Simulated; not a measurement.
**H2O+ (SMILES [OH2+]): UCCSDTQ/3-21G**

Aim: the energy change on altering one bond length of H2O+ at UCCSDTQ/3-21G, from 2 runs. 

The calculation is run with an electronic-structure code.

6 further runs of the same task are left out: 2 that didn't finish, 4 set aside as unsound or not needed.

**What is known from experiment.**

Rovibronic levels of the Ã⁺ state were measured by PFI-ZEKE photoelectron spectroscopy on a supersonic beam of water in rare gas [1]. Relative to the ground level of the cation, and with linear-molecule bending labels, the term values include 12493.9 ± 1.1 cm⁻¹ for an N = 1 level of Π(060), 13408.8 ± 1.1 cm⁻¹ for the 0₀₀ level of Σ(070) and 14334.4 ± 1.1 cm⁻¹ for the 1₁₁ level of Π(080), F₁ component [1]. These three agree within 1 cm⁻¹ with earlier experimental values tabulated in the same paper [1]. A level at 9920.5 ± 1.1 cm⁻¹ is assigned tentatively to 1₀₁ of Σ(030), from the only line observed and by analogy with Σ(070) [1]. All four levels contain several quanta of bending, so none of them gives the separation of the two potential minima; the matching calculation is one of rovibronic levels with Renner–Teller coupling, not a difference of static energies.

The geometry was retrieved by laser-induced electron diffraction (FT-LIED) on isolated molecules in a 3.2 µm laser field [2]. At 3.4 V/Å, Gaussian fits to the Fourier spectrum give an O–H distance of 1.24 ± 0.08 Å and an H–H distance of 2.04 ± 0.08 Å, from which the H–O–H angle is 111 ± 7° [2]. At 2.5, 3.1 and 3.8 V/Å the O–H distances are 1.14, 1.21 and 1.35 Å, with angles of 115, 117 and 109° [2]. The retrieved bond length rises with field, though the steps between neighbouring fields are comparable with the uncertainty quoted at 3.4 V/Å; the angles differ by little more than the uncertainty quoted at 3.4 V/Å. These are structures of the field-dressed cation: the usual field-free bond length is about 1.0 Å, so a calculation without the field should give a distinctly shorter bond.

Sources

[1] "High-resolution photoelectron-spectroscopic investigation of the H$_2$O$^+$ cation in its ${\mathrm {\tilde A^+}}$ electronic state" (2017, arXiv:1705.00974)
[2] "Imaging an isolated water molecule using a single electron wave packet" (2019, arXiv:1906.06998)

This is context; the session makes no direct comparison.

### Step 1. The structure to begin with

H2O+: 3 atoms, total charge +1, spin state doublet. SMILES: `[OH2+]`. The shape is that of a GFN2-xTB optimisation.

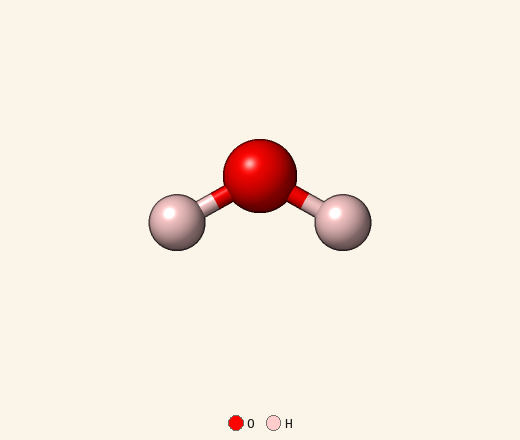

Viewed from a chosen angle; oxygen red, hydrogen pink.

### Step 2. A single-point energy at UCCSDTQ/3-21G

The input, job.yaml:

```yaml
crystal:
  periodic: [false, false, false]
  atoms:
    - {symbol: O, position_ang: [-0.257730, 0.170410, -0.119700]}
    - {symbol: H, position_ang: [0.490020, 0.658280, 0.340630]}
    - {symbol: H, position_ang: [-0.232290, -0.828700, -0.220940]}
basis:
  gaussian:
    orbitals: 3-21G.json
accuracy: high
total_charge: 1
correlation:
  method: ccsdtq
  frozen_orbitals: {H: 0, O: 1}
scf:
  omitted_lower_state_checks: [cluster_reference, increment]
magnetization:
  spin_polarized: true
  initial_magnetization: 1
```

The basis set 3-21G is read from a file made from the Basis Set Exchange's data (not shown).

The run is started by

```bash
dft run job.yaml --threads 1 --pin off --max-ram 2610MiB --events-out events.jsonl --progress --plain --runs-dir runs
```

The program printed (excerpt; [...] marks lines left out):

```text
Warning: RAYON_NUM_THREADS=1 ignored (pool sized by the plan → 1); use --threads N
Functional definition: HF
  name "HF"
[...]
190 factors; integrals over basis functions are off by at most 7.9e-9 eV
[...]
mean field -2046.50541828 eV, -75.2076869507 hartree, gradient 3.1e-8 eV, S^2 0.755581; 2 other end points of the search recorded, 0 dependent functions left out
1 core orbitals not correlated: weight in the atoms' cores, before any rotation towards them, 1.000 or more for the frozen orbitals, at most 0.000 for the correlated occupied ones
reference -2046.50541828 eV, -75.2076869507 hartree; 4, 3 occupied and 8, 9 virtual orbitals, 190 factors
second order -2.52652135 eV of doubles, -0.00000000 eV of singles
cycle   1  -2.71436608 eV  change   -1.9e-1 eV  update   3.1e-2
[...]
cycle  22  -2.85691284 eV  change   2.0e-10 eV  update  1.7e-10
Total energy: -2049.36233112 eV, -75.3126765609 hartree
Checks for a lower state left out: cluster_reference, increment
```

Run time: 9.6 s. Hardware: 1 thread of Arm Neoverse V2, shared host; peak memory 0.15 GiB.

### Step 3. The distorted shape

The input, molecule.yaml:

```yaml
crystal:
  periodic: [false, false, false]
  atoms:
    - {symbol: O, position_ang: [-0.444635, 0.048464, -0.234762]}
    - {symbol: H, position_ang: [0.490020, 0.658280, 0.340630]}
    - {symbol: H, position_ang: [-0.419195, -0.950646, -0.336002]}
basis:
  gaussian: {orbitals: 3-21G.json}
total_charge: 1
magnetization: {spin_polarized: true, initial_magnetization: 1}
correlation: {method: ccsdtq, frozen_orbitals: {H: 0, O: 1}}
accuracy: high
scf: {omitted_lower_state_checks: [cluster_reference, increment]}
```

The basis set 3-21G is read from a file made from the Basis Set Exchange's data (not shown).

The run is started by

```bash
dft run molecule.yaml --threads 1 --pin off --max-ram 2610MiB --events-out events.jsonl --progress --plain --runs-dir runs
```

The program printed (excerpt; [...] marks lines left out):

```text
Warning: RAYON_NUM_THREADS=1 ignored (pool sized by the plan → 1); use --threads N
[... 2 set-up lines as earlier in the session ...]
[...]
189 factors; integrals over basis functions are off by at most 7.2e-9 eV
[...]
mean field -2045.77514496 eV, -75.1808499012 hartree, gradient 5.5e-8 eV, S^2 0.763601; 2 other end points of the search recorded, 0 dependent functions left out
1 core orbitals not correlated: weight in the atoms' cores, before any rotation towards them, 1.000 or more for the frozen orbitals, at most 0.000 for the correlated occupied ones
reference -2045.77514496 eV, -75.1808499012 hartree; 4, 3 occupied and 8, 9 virtual orbitals, 189 factors
second order -2.65975673 eV of doubles, -0.00000000 eV of singles
cycle   1  -2.83567341 eV  change   -1.8e-1 eV  update   4.0e-2
[...]
cycle  27  -3.03459378 eV  change  -3.1e-10 eV  update  6.2e-10
Total energy: -2048.80973875 eV, -75.2923691658 hartree
Checks for a lower state left out: cluster_reference, increment
```

Wall time 10 s (1 thread of Arm Neoverse V2, shared host); peak memory 0.16 GiB.

### Step 4. Summary of results

Level: UCCSDTQ/3-21G, 1 core orbital frozen.

| quantity | value |
| --- | --- |
| first shape: total energy | -75.31268 Eh |
| first shape: correlation energy (1 core orbital frozen) | -105.0 mEh |
| first shape: ⟨S²⟩ of the reference determinant | 0.756 |
| first shape: T1 diagnostic | 0.008 |
| distorted shape: total energy | -75.29237 Eh |
| distorted shape: correlation energy (1 core orbital frozen) | -111.5 mEh |
| distorted shape: ⟨S²⟩ of the reference determinant | 0.764 |
| distorted shape: T1 diagnostic | 0.014 |
| energy change with the O1–H2 bond stretched from 1.005 to 1.256 Å | 0.553 eV |

With the O1–H2 bond stretched from 1.005 to 1.256 Å the energy rises by 0.55 eV (12.7 kcal/mol). The first shape isn't relaxed at this level, so the change isn't measured from a minimum.
